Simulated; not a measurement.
# C3H9AlS: a spread of methods and bases

How do the results and run time of C3H9AlS respond when the settings are drawn wide?

Program: an electronic-structure code, Gaussian basis. Level of theory: the settings change from run to run. These are calculated values, not measurements.

## Step 1: The relaxed structure

The structure was relaxed beforehand with PBE0-D4 in a triple-zeta def2 set.

SMILES `C[CH2][Al]([CH3])[SH]`, 14 atoms, charge 0, spin multiplicity 1.

Atoms are counted from 1 here; the program's logs count them from 0.

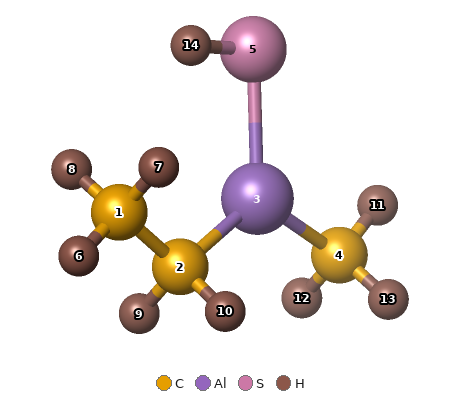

The structure; carbon amber, aluminium purple, sulfur pink, hydrogen brown; atoms are numbered from 1 in the order of the file.

## Step 2: rPW86-PBE/aug-cc-pVDZ

Options: charge +1, multiplicity 2, atoms shaken by 0.03 Å, rVV10 dispersion.

Input file in.yaml:

```yaml
crystal:
  periodic: [false, false, false]
  atoms:
    - {symbol: C, position_ang: [-0.660167, 2.132947, 0.025517]}
    - {symbol: C, position_ang: [0.024109, 0.885592, 0.651357]}
    - {symbol: Al, position_ang: [0.145377, -0.790322, -0.252329]}
    - {symbol: C, position_ang: [0.984741, -2.481472, 0.401426]}
    - {symbol: S, position_ang: [-0.681750, -0.928863, -2.326947]}
    - {symbol: H, position_ang: [-0.651576, 2.948992, 0.604317]}
    - {symbol: H, position_ang: [-0.186869, 2.318006, -0.919103]}
    - {symbol: H, position_ang: [-1.763356, 1.871882, -0.265020]}
    - {symbol: H, position_ang: [-0.478877, 0.709642, 1.613580]}
    - {symbol: H, position_ang: [1.062920, 1.130047, 0.932807]}
    - {symbol: H, position_ang: [0.983645, -3.241421, -0.221571]}
    - {symbol: H, position_ang: [0.457347, -2.698434, 1.351441]}
    - {symbol: H, position_ang: [2.024874, -2.209073, 0.709143]}
    - {symbol: H, position_ang: [-1.210079, 0.336544, -2.342069]}
basis:
  gaussian: {orbitals: aug-cc-pVDZ}
total_charge: 1
magnetization: {spin_polarized: true, initial_magnetization: 1}
hamiltonian: {xc: {name: rPW86-PBE}, dispersion: rvv10}
```

Started as:

```
$ dft run in.yaml --threads 4 --pin off --events-out ev --progress --plain --max-ram 10444MiB
```

The program printed:

```text
Functional definition: rPW86-PBE+rVV10
  name "rPW86-PBE+rVV10"
  cite "Murray, Lee & Langreth, J. Chem. Theory Comput. 5, 2754 (2009) doi:10.1021/ct900365q"
  cite "Perdew, Burke & Ernzerhof, Phys. Rev. Lett. 77, 3865 (1996) doi:10.1103/PhysRevLett.77.3865"
  cite "Vydrov & Van Voorhis, J. Chem. Phys. 133, 244103 (2010) doi:10.1063/1.3521275"
  cite "Sabatini, Gorni & de Gironcoli, Phys. Rev. B 87, 041108(R) (2013) doi:10.1103/PhysRevB.87.041108"
  parent "pbe"
  exchange = rpw86_x
  correlation = pbe_c + rvv10(6.3, 0.0093)
1946 factors; their error is unknown
mean field evaluation 1: about -20664.1288 eV, gradient 8.5e1 eV
mean field evaluation 2: about -20484.1741 eV, gradient 1.5e2 eV
mean field evaluation 4: about -20694.6863 eV, gradient 3.1e1 eV
mean field evaluation 8: about -20700.3663 eV, gradient 1.0e1 eV
mean field evaluation 16: about -20701.2077 eV, gradient 5.5e0 eV
mean field evaluation 32: about -20700.8470 eV, gradient 5.2e0 eV
mean field -20701.47185414 eV, -760.7650586780 hartree, gradient 1.5e-5 eV, S^2 0.753015; 6 other end points of the search recorded, 0 dependent functions left out
reference -20701.47205668 eV, -760.7650661214 hartree; 28, 27 occupied and 176, 177 virtual orbitals, 1946 factors
Total energy: -20701.47205668 eV, -760.7650661214 hartree
```

It took 24 s on 4 threads of Intel Xeon 6975P-C, shared host; peak memory 1.1 GiB.

⟨S²⟩ 0.753.

## Step 3: wB97X/aug-cc-pVDZ

This run has atoms shaken by 0.15 Å.

Input file in.yaml:

```yaml
crystal:
  periodic: [false, false, false]
  atoms:
    - {symbol: C, position_ang: [-0.846436, 2.234640, 0.177441]}
    - {symbol: C, position_ang: [0.029257, 0.848813, 0.754873]}
    - {symbol: Al, position_ang: [-0.077829, -0.813998, -0.426960]}
    - {symbol: C, position_ang: [1.020929, -2.286252, 0.418846]}
    - {symbol: S, position_ang: [-0.723122, -1.021106, -2.281773]}
    - {symbol: H, position_ang: [-0.645155, 3.099176, 0.569206]}
    - {symbol: H, position_ang: [0.023644, 2.535403, -0.970438]}
    - {symbol: H, position_ang: [-1.678089, 1.876448, -0.281276]}
    - {symbol: H, position_ang: [-0.740288, 0.513221, 1.379960]}
    - {symbol: H, position_ang: [1.134644, 1.148790, 0.910940]}
    - {symbol: H, position_ang: [0.789893, -3.254998, -0.021850]}
    - {symbol: H, position_ang: [0.459619, -2.780916, 1.338665]}
    - {symbol: H, position_ang: [2.062589, -2.339476, 0.750490]}
    - {symbol: H, position_ang: [-1.456278, 0.335455, -2.346048]}
basis:
  gaussian: {orbitals: aug-cc-pVDZ}
hamiltonian: {xc: {name: wB97X}}
output: {forces: true}
```

Launched as before.

The program printed:

```text
Functional definition: wB97X
  name "wB97X"
  cite "Chai & Head-Gordon, J. Chem. Phys. 128, 084106 (2008) doi:10.1063/1.2834918"
  cite "Becke, J. Chem. Phys. 107, 8554 (1997) doi:10.1063/1.475007"
  parameter omega = 0.3/bohr
  parameter cx = 0.157706
  parameter cx1 = 0.726479
  parameter cx2 = 1.04760
  parameter cx3 = -5.70635
  parameter cx4 = 13.2794
  parameter css1 = -4.33879
  parameter css2 = 18.2308
  parameter css3 = -31.7430
  parameter css4 = 17.2901
  parameter cos1 = 2.37031
  parameter cos2 = -11.3995
  parameter cos3 = 6.58405
  parameter cos4 = -3.78132
  # The coefficients of nought are those of the uniform gas.
  exchange = spin_sum(e_x_unif_sr(omega)*poly(b97_u_x, 1 - cx, cx1, cx2, cx3, cx4)) + cx*exact_x_sr(omega)
      + exact_x_lr(omega)
  correlation = spin_sum(e_c_pw_same_spin*poly(b97_u_same, 1, css1, css2, css3, css4))
      + integral(e_c_pw_opposite_spin*poly(b97_u_opposite, 1, cos1, cos2, cos3, cos4))
2022 factors; integrals over basis functions are off by at most 7.8e-4 eV
898 factors; integrals over basis functions are off by at most 7.6e-6 eV
mean field evaluation 1: about -20678.1891 eV, gradient 5.6e1 eV
mean field evaluation 2: about -20681.8398 eV, gradient 4.2e1 eV
mean field evaluation 4: about -20686.3644 eV, gradient 1.1e0 eV
mean field evaluation 8: about -20686.3739 eV, gradient 3.5e-2 eV
mean field evaluation 16: about -20686.3739 eV, gradient 3.7e-5 eV
mean field -20686.37388990 eV, -760.2102187260 hartree, gradient 3.7e-5 eV, S^2 0.000000; 0 other end points of the search recorded, 0 dependent functions left out
the calculation of the forces begins
reference -20686.37379816 eV, -760.2102153544 hartree; 28, 28 occupied and 176, 176 virtual orbitals, 2022 factors
Total energy: -20686.37379816 eV, -760.2102153544 hartree
Atom 0 at    -0.846436     2.234640     0.177441 Å, force     7.911163    -6.489668    -5.294689 eV/Å
Atom 1 at     0.029257     0.848813     0.754873 Å, force    -0.505019     3.129164    -4.078716 eV/Å
Atom 2 at    -0.077829    -0.813998    -0.426960 Å, force     3.469584     1.035545     5.291020 eV/Å
Atom 3 at     1.020929    -2.286252     0.418846 Å, force    -2.404727    -1.777686     1.801540 eV/Å
Atom 4 at    -0.723122    -1.021106    -2.281773 Å, force    -3.373834     2.222620    -4.544050 eV/Å
Atom 5 at    -0.645155     3.099176     0.569206 Å, force     0.116851     5.220818     3.347422 eV/Å
Atom 6 at     0.023644     2.535403    -0.970438 Å, force    -2.770159    -0.828968     2.860658 eV/Å
Atom 7 at    -1.678089     1.876448    -0.281276 Å, force    -3.292824    -0.254185    -1.026946 eV/Å
Atom 8 at    -0.740288     0.513221     1.379960 Å, force    -0.167951    -0.690955     3.073679 eV/Å
Atom 9 at     1.134644     1.148790     0.910940 Å, force    -2.011723    -0.808768     0.864391 eV/Å
Atom 10 at     0.789893    -3.254998    -0.021850 Å, force     0.583407    -0.406994    -1.594256 eV/Å
Atom 11 at     0.459619    -2.780916     1.338665 Å, force     0.683686     1.898252    -0.569131 eV/Å
Atom 12 at     2.062589    -2.339476     0.750490 Å, force     0.145398     0.566090    -0.287925 eV/Å
Atom 13 at    -1.456278     0.335455    -2.346048 Å, force     1.616149    -2.815266     0.157002 eV/Å
Dipole moment:    -0.219841     0.045991     0.097457 e Å
```

Run time: 6.5 s. Hardware: 4 threads of Intel Xeon 6975P-C, shared host; peak memory 0.99 GiB.

Largest force 11.521 eV/Å, dipole 1.18 D.

## Step 4: HF/aug-pcseg-2

Options: a grid of angular degree 11, the search for lower states set to light.

Input file in.yaml:

```yaml
crystal:
  periodic: [false, false, false]
  atoms:
    - {symbol: C, position_ang: [-0.679487, 2.065182, -0.009776]}
    - {symbol: C, position_ang: [0.017957, 0.901209, 0.689455]}
    - {symbol: Al, position_ang: [0.133256, -0.797165, -0.281717]}
    - {symbol: C, position_ang: [0.970794, -2.403034, 0.437111]}
    - {symbol: S, position_ang: [-0.721806, -0.942127, -2.298643]}
    - {symbol: H, position_ang: [-0.695256, 2.968398, 0.607532]}
    - {symbol: H, position_ang: [-0.183509, 2.327648, -0.948550]}
    - {symbol: H, position_ang: [-1.718444, 1.825603, -0.253365]}
    - {symbol: H, position_ang: [-0.470713, 0.688420, 1.649962]}
    - {symbol: H, position_ang: [1.043499, 1.183649, 0.963665]}
    - {symbol: H, position_ang: [0.952778, -3.235444, -0.270180]}
    - {symbol: H, position_ang: [0.465864, -2.730931, 1.351863]}
    - {symbol: H, position_ang: [2.015140, -2.214735, 0.706984]}
    - {symbol: H, position_ang: [-1.142974, 0.334129, -2.315640]}
basis:
  gaussian: {orbitals: aug-pcseg-2, final_grid: {core_spheres: 5, valence_spheres: 4, degree: 11}}
hamiltonian: {xc: {name: HF}}
scf: {lower_state_search: light}
output: {forces: true}
```

Launched as before.

The program printed:

```text
Functional definition: HF
  name "HF"
  cite "Fock, Z. Phys. 61, 126 (1930) doi:10.1007/BF01340294"
  parent pbe
  exchange = exact_x
  correlation = 0
2161 factors; their error is unknown
mean field evaluation 1: about -20631.7557 eV, gradient 4.4e1 eV
mean field evaluation 2: about -20636.0057 eV, gradient 1.9e1 eV
mean field evaluation 4: about -20636.9663 eV, gradient 8.2e-1 eV
mean field evaluation 8: about -20637.3760 eV, gradient 6.4e-1 eV
mean field -20637.37639247 eV, -758.4095939070 hartree, gradient 1.8e-5 eV, S^2 0.000000; 0 other end points of the search recorded, 0 dependent functions left out
the calculation of the forces begins
reference -20637.37639247 eV, -758.4095939070 hartree; 28, 28 occupied and 417, 417 virtual orbitals, 2161 factors
Total energy: -20637.37639247 eV, -758.4095939070 hartree
Atom 0 at    -0.679487     2.065182    -0.009776 Å, force    -0.228449     0.466900    -0.168261 eV/Å
Atom 1 at     0.017957     0.901209     0.689455 Å, force     0.221391    -0.096185     0.417803 eV/Å
Atom 2 at     0.133256    -0.797165    -0.281717 Å, force     0.006567    -0.053099    -0.020864 eV/Å
Atom 3 at     0.970794    -2.403034     0.437111 Å, force     0.183152    -0.313320     0.183922 eV/Å
Atom 4 at    -0.721806    -0.942127    -2.298643 Å, force    -0.174178     0.432432    -0.077903 eV/Å
Atom 5 at    -0.695256     2.968398     0.607532 Å, force     0.006776    -0.279875    -0.186753 eV/Å
Atom 6 at    -0.183509     2.327648    -0.948550 Å, force    -0.141330    -0.069735     0.286970 eV/Å
Atom 7 at    -1.718444     1.825603    -0.253365 Å, force     0.306627     0.076789     0.083567 eV/Å
Atom 8 at    -0.470713     0.688420     1.649962 Å, force     0.112543     0.096190    -0.246749 eV/Å
Atom 9 at     1.043499     1.183649     0.963665 Å, force    -0.277395    -0.031378    -0.069850 eV/Å
Atom 10 at     0.952778    -3.235444    -0.270180 Å, force     0.016514     0.207463     0.203613 eV/Å
Atom 11 at     0.465864    -2.730931     1.351863 Å, force     0.140038     0.056148    -0.225949 eV/Å
Atom 12 at     2.015140    -2.214735     0.706984 Å, force    -0.254595    -0.075850    -0.062732 eV/Å
Atom 13 at    -1.142974     0.334129    -2.315640 Å, force     0.082338    -0.416480    -0.116813 eV/Å
Dipole moment:     0.097363     0.177486     0.345292 e Å
```

It took 7 s on 4 threads of Intel Xeon 6975P-C, shared host; peak memory 2.5 GiB.

Largest force 0.546 eV/Å, dipole 1.92 D.

## Step 5: PBE/def2-TZVPP

Options: the search for lower states set to full.

Changes to in.yaml since step 4:

```diff
@@ -18,5 +18,5 @@
 basis:
-  gaussian: {orbitals: aug-pcseg-2, final_grid: {core_spheres: 5, valence_spheres: 4, degree: 11}}
-hamiltonian: {xc: {name: HF}}
-scf: {lower_state_search: light}
+  gaussian: {orbitals: def2-TZVPP}
+hamiltonian: {xc: {name: PBE}}
+scf: {lower_state_search: full}
 output: {forces: true}
```

Same command.

The program printed:

```text
Functional definition: PBE
  name "PBE"
  cite "Perdew, Burke & Ernzerhof, Phys. Rev. Lett. 77, 3865 (1996) doi:10.1103/PhysRevLett.77.3865"
  parent pbe
  parameter kappa = 0.804
  parameter beta = 0.06672455060314922
  exchange = pbe_x(kappa = kappa, mu = beta*pi^2/3)
  correlation = pbe_c(beta = beta)
1624 factors; their error is unknown
mean field evaluation 1: about -20658.1827 eV, gradient 9.7e1 eV
mean field evaluation 2: about -20618.2351 eV, gradient 1.4e2 eV
mean field evaluation 4: about -20679.8418 eV, gradient 1.7e1 eV
mean field evaluation 8: about -20680.5856 eV, gradient 3.0e-1 eV
mean field evaluation 16: about -20680.5543 eV, gradient 1.1e-2 eV
mean field evaluation 32: about -20660.5035 eV, gradient 4.0e1 eV
mean field -20680.55427043 eV, -759.9963516551 hartree, gradient 2.7e-5 eV, S^2 0.000000; 1 other end points of the search recorded, 0 dependent functions left out
the calculation of the forces begins
reference -20680.55432145 eV, -759.9963535299 hartree; 28, 28 occupied and 275, 275 virtual orbitals, 1624 factors
Total energy: -20680.55432145 eV, -759.9963535299 hartree
Atom 0 at    -0.679487     2.065182    -0.009776 Å, force    -0.001190     0.008000     0.003626 eV/Å
Atom 1 at     0.017957     0.901209     0.689455 Å, force    -0.002090    -0.020667    -0.020777 eV/Å
Atom 2 at     0.133256    -0.797165    -0.281717 Å, force     0.015177     0.002478     0.037248 eV/Å
Atom 3 at     0.970794    -2.403034     0.437111 Å, force    -0.019596     0.021695    -0.030699 eV/Å
Atom 4 at    -0.721806    -0.942127    -2.298643 Å, force    -0.008424    -0.274680    -0.219291 eV/Å
Atom 5 at    -0.695256     2.968398     0.607532 Å, force    -0.010306     0.193950     0.117058 eV/Å
Atom 6 at    -0.183509     2.327648    -0.948550 Å, force     0.087069     0.063283    -0.183801 eV/Å
Atom 7 at    -1.718444     1.825603    -0.253365 Å, force    -0.203865    -0.031801    -0.051974 eV/Å
Atom 8 at    -0.470713     0.688420     1.649962 Å, force    -0.082477    -0.044392     0.189207 eV/Å
Atom 9 at     1.043499     1.183649     0.963665 Å, force     0.195774     0.046766     0.063183 eV/Å
Atom 10 at     0.952778    -3.235444    -0.270180 Å, force     0.004199    -0.163838    -0.120661 eV/Å
Atom 11 at     0.465864    -2.730931     1.351863 Å, force    -0.086470    -0.066533     0.168431 eV/Å
Atom 12 at     2.015140    -2.214735     0.706984 Å, force     0.191539     0.026714     0.052029 eV/Å
Atom 13 at    -1.142974     0.334129    -2.315640 Å, force    -0.079339     0.239026    -0.003579 eV/Å
Dipole moment:     0.083137     0.162363     0.303496 e Å
```

It took 2.4 s on 4 threads of Intel Xeon 6975P-C, shared host; peak memory 0.68 GiB.

Largest force 0.352 eV/Å, dipole 1.70 D.

## Step 6: B3LYP/ANO-RCC-VTZP

Options: charge +1, multiplicity 2, atoms shaken by 0.15 Å.

Input file in.yaml:

```yaml
crystal:
  periodic: [false, false, false]
  atoms:
    - {symbol: C, position_ang: [-0.773263, 1.801827, 0.172230]}
    - {symbol: C, position_ang: [-0.010833, 1.000707, 0.652436]}
    - {symbol: Al, position_ang: [0.095160, -0.723044, -0.358476]}
    - {symbol: C, position_ang: [0.657589, -2.231663, 0.287632]}
    - {symbol: S, position_ang: [-0.580317, -1.004550, -2.293518]}
    - {symbol: H, position_ang: [-0.564004, 2.813928, 0.670781]}
    - {symbol: H, position_ang: [-0.195037, 2.189218, -0.927439]}
    - {symbol: H, position_ang: [-1.516477, 1.730734, -0.185355]}
    - {symbol: H, position_ang: [-0.542283, 0.875907, 1.578243]}
    - {symbol: H, position_ang: [1.162465, 1.452049, 0.775220]}
    - {symbol: H, position_ang: [0.850595, -3.465179, -0.253831]}
    - {symbol: H, position_ang: [0.440500, -2.569133, 1.392169]}
    - {symbol: H, position_ang: [2.419245, -2.430457, 0.656372]}
    - {symbol: H, position_ang: [-1.246562, 0.267924, -2.417344]}
basis:
  gaussian: {orbitals: ANO-RCC-VTZP}
total_charge: 1
magnetization: {spin_polarized: true, initial_magnetization: 1}
hamiltonian: {xc: {name: B3LYP}}
output: {forces: true}
```

The command is unchanged.

The program printed:

```text
Functional definition: B3LYP
  name "B3LYP"
  cite "Stephens, Devlin, Chabalowski & Frisch, J. Phys. Chem. 98, 11623 (1994) doi:10.1021/j100096a001"
  cite "Becke, Phys. Rev. A 38, 3098 (1988) doi:10.1103/PhysRevA.38.3098"
  cite "Lee, Yang & Parr, Phys. Rev. B 37, 785 (1988) doi:10.1103/PhysRevB.37.785"
  cite "Vosko, Wilk & Nusair, Can. J. Phys. 58, 1200 (1980) doi:10.1139/p80-159"
  parameter a0 = 0.2
  parameter ax = 0.72
  parameter ac = 0.81
  exchange = (1 - a0 - ax)*slater_x + ax*b88_x + a0*exact_x
  correlation = (1 - ac)*vwn_rpa_c + ac*lyp_c
1894 factors; their error is unknown
mean field evaluation 1: about -20679.9158 eV, gradient 9.0e1 eV
mean field evaluation 2: about -20501.3969 eV, gradient 1.6e2 eV
mean field evaluation 4: about -20712.9976 eV, gradient 3.2e1 eV
mean field evaluation 8: about -20719.1854 eV, gradient 7.5e-1 eV
mean field evaluation 16: about -20719.2233 eV, gradient 6.1e-2 eV
mean field evaluation 32: about -20719.2237 eV, gradient 7.4e-5 eV
mean field -20719.22367409 eV, -761.4174260287 hartree, gradient 1.6e-5 eV, S^2 0.761272; 6 other end points of the search recorded, 0 dependent functions left out
the calculation of the forces begins
reference -20719.22403694 eV, -761.4174393629 hartree; 28, 27 occupied and 256, 257 virtual orbitals, 1894 factors
Total energy: -20719.22403694 eV, -761.4174393629 hartree
Relativity: scalar
Atom 0 at    -0.773263     1.801827     0.172230 Å, force    10.566479    16.005484    -4.167972 eV/Å
Atom 1 at    -0.010833     1.000707     0.652436 Å, force    11.679170    -8.322649     7.807406 eV/Å
Atom 2 at     0.095160    -0.723044    -0.358476 Å, force    -0.112916     1.937016    -0.469737 eV/Å
Atom 3 at     0.657589    -2.231663     0.287632 Å, force     5.299000    -9.220339     3.908222 eV/Å
Atom 4 at    -0.580317    -1.004550    -2.293518 Å, force    -1.772501     1.973462    -1.826514 eV/Å
Atom 5 at    -0.564004     2.813928     0.670781 Å, force    -0.753995    -0.160895    -0.602825 eV/Å
Atom 6 at    -0.195037     2.189218    -0.927439 Å, force    -1.193651     0.007512     1.779161 eV/Å
Atom 7 at    -1.516477     1.730734    -0.185355 Å, force   -18.304655    -2.239063    -6.539126 eV/Å
Atom 8 at    -0.542283     0.875907     1.578243 Å, force     0.634221    -2.338107     1.803831 eV/Å
Atom 9 at     1.162465     1.452049     0.775220 Å, force    -2.966089    -1.781468     0.025760 eV/Å
Atom 10 at     0.850595    -3.465179    -0.253831 Å, force    -0.852314     4.085586     1.138525 eV/Å
Atom 11 at     0.440500    -2.569133     1.392169 Å, force     0.163924     0.843944    -1.985935 eV/Å
Atom 12 at     2.419245    -2.430457     0.656372 Å, force    -3.265335     0.844705    -0.796900 eV/Å
Atom 13 at    -1.246562     0.267924    -2.417344 Å, force     0.878661    -1.635188    -0.073897 eV/Å
Dipole moment:     0.083341     0.658115     0.686175 e Å
```

Run time: 26 s. Hardware: 4 threads of Intel Xeon 6975P-C, shared host; peak memory 1.9 GiB.

Largest force 19.626 eV/Å, ⟨S²⟩ 0.761.

## Step 7: B97M-V/def2-TZVP

Set apart from the defaults: high accuracy, the search for lower states set to full.

Input file in.yaml:

```yaml
crystal:
  periodic: [false, false, false]
  atoms:
    - {symbol: C, position_ang: [-0.679487, 2.065182, -0.009776]}
    - {symbol: C, position_ang: [0.017957, 0.901209, 0.689455]}
    - {symbol: Al, position_ang: [0.133256, -0.797165, -0.281717]}
    - {symbol: C, position_ang: [0.970794, -2.403034, 0.437111]}
    - {symbol: S, position_ang: [-0.721806, -0.942127, -2.298643]}
    - {symbol: H, position_ang: [-0.695256, 2.968398, 0.607532]}
    - {symbol: H, position_ang: [-0.183509, 2.327648, -0.948550]}
    - {symbol: H, position_ang: [-1.718444, 1.825603, -0.253365]}
    - {symbol: H, position_ang: [-0.470713, 0.688420, 1.649962]}
    - {symbol: H, position_ang: [1.043499, 1.183649, 0.963665]}
    - {symbol: H, position_ang: [0.952778, -3.235444, -0.270180]}
    - {symbol: H, position_ang: [0.465864, -2.730931, 1.351863]}
    - {symbol: H, position_ang: [2.015140, -2.214735, 0.706984]}
    - {symbol: H, position_ang: [-1.142974, 0.334129, -2.315640]}
basis:
  gaussian: {orbitals: def2-TZVP}
hamiltonian: {xc: {name: B97M-V}}
accuracy: high
scf: {lower_state_search: full}
```

The command is unchanged.

The program printed:

```text
Functional definition: B97M-V
  name "B97M-V"
  cite "Mardirossian & Head-Gordon, J. Chem. Phys. 142, 074111 (2015) doi:10.1063/1.4907719"
  cite "Becke, J. Chem. Phys. 107, 8554 (1997) doi:10.1063/1.475007"
  cite "Vydrov & Van Voorhis, J. Chem. Phys. 133, 244103 (2010) doi:10.1063/1.3521275"
  # Of w^i u^j: cxij and so on, Table III.
  parameter cx00 = 1.000
  parameter cx01 = 1.308
  parameter cx02 = 1.901
  parameter cx10 = 0.416
  parameter cx11 = 3.070
  parameter css00 = 1.000
  parameter css02 = -1.855
  parameter css10 = -5.668
  parameter css32 = -20.497
  parameter css42 = -20.364
  parameter cos00 = 1.000
  parameter cos01 = 1.573
  parameter cos03 = -6.298
  parameter cos10 = 2.535
  parameter cos32 = -6.427
  parameter b = 6.0
  parameter c = 0.01
  gx(w, u) = cx00 + cx01*u + cx02*u^2 + (cx10 + cx11*u)*w
  gss(w, u) = css00 + css02*u^2 + css10*w + (css32*w^3 + css42*w^4)*u^2
  gos(w, u) = cos00 + cos01*u + cos03*u^3 + cos10*w + cos32*w^3*u^2
  exchange = spin_sum(e_x_unif_s*gx(b97_w, b97_u_x))
  correlation = spin_sum(e_c_pw_mod_same_spin*gss(b97_w, b97_u_same))
      + integral(e_c_pw_mod_opposite_spin*gos(b97_w_opposite, b97_u_opposite)) + vv10(b, c)
4155 factors; integrals over basis functions are off by at most 4.0e-8 eV
mean field evaluation 1: about -20673.2461 eV, gradient 8.2e1 eV
mean field evaluation 2: about -20673.2540 eV, gradient 8.2e1 eV
mean field evaluation 4: about -20688.9958 eV, gradient 1.2e1 eV
mean field evaluation 8: about -20689.4551 eV, gradient 1.2e0 eV
mean field evaluation 16: about -20689.4588 eV, gradient 2.4e-4 eV
mean field -20689.45875736 eV, -760.3235855143 hartree, gradient 4.8e-8 eV, S^2 0.000000; 0 other end points of the search recorded, 0 dependent functions left out
reference -20689.45876461 eV, -760.3235857807 hartree; 28, 28 occupied and 193, 193 virtual orbitals, 4155 factors
Total energy: -20689.45876461 eV, -760.3235857807 hartree
```

Wall time 22 s (4 threads of Intel Xeon 6975P-C, shared host); peak memory 1.6 GiB.

(Part 1 of 2 ends here.)
